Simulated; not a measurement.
# BeSe: how the gap follows the volume

BeSe (space group F4̄3m, No. 216), with a = 5.162 Å. The volume was set and the cell shape and atoms relaxed; bands by the unnamed code with r²SCAN. The gap is that between the band edges, searched over the whole zone.

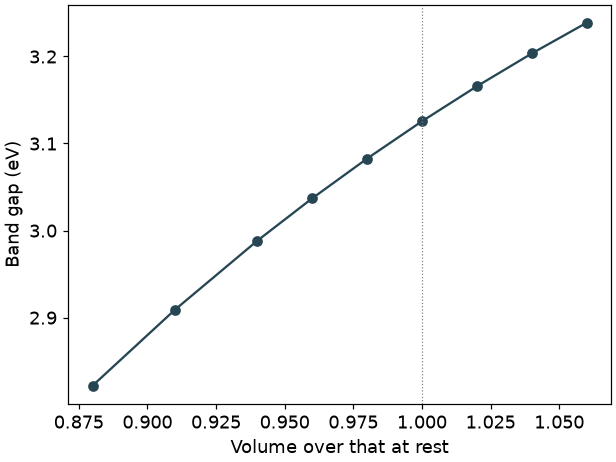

Around the cell at rest the gap widens as the crystal expands: dE_g/d(ln V) is 2.1 eV, or −26 meV/GPa. Gaps from r²SCAN tend to fall short of measured ones. The runs have no spin–orbit coupling.

Unless a measurement is named, the values are calculated.

Wall times in the study that this comes from, which may hold more runs than are used here (unnamed code, r2SCAN, BeSe, 2 atoms, k-mesh 6×6×6, cutoff 500 eV), all on 4 threads of Intel Xeon Platinum 8375C at 2.90GHz (Ice Lake), shared host:

| run | dense mesh | runs | wall time |
| --- | --- | --- | --- |
| SCF | – | 10 | 0.67 to 2 s each |
| cell relaxation | – | 2 | 2.6 to 4.5 s each |
| SCF, dense-mesh levels and bands, from a saved state | 14×14×14 | 9 | 1.7 to 1.9 s each |
| SCF and states at listed k-points, from a saved state | – | 9 | 1.4 to 1.6 s each |

Each time is that of one step. Some steps read the files of earlier runs, which need not all be listed here.
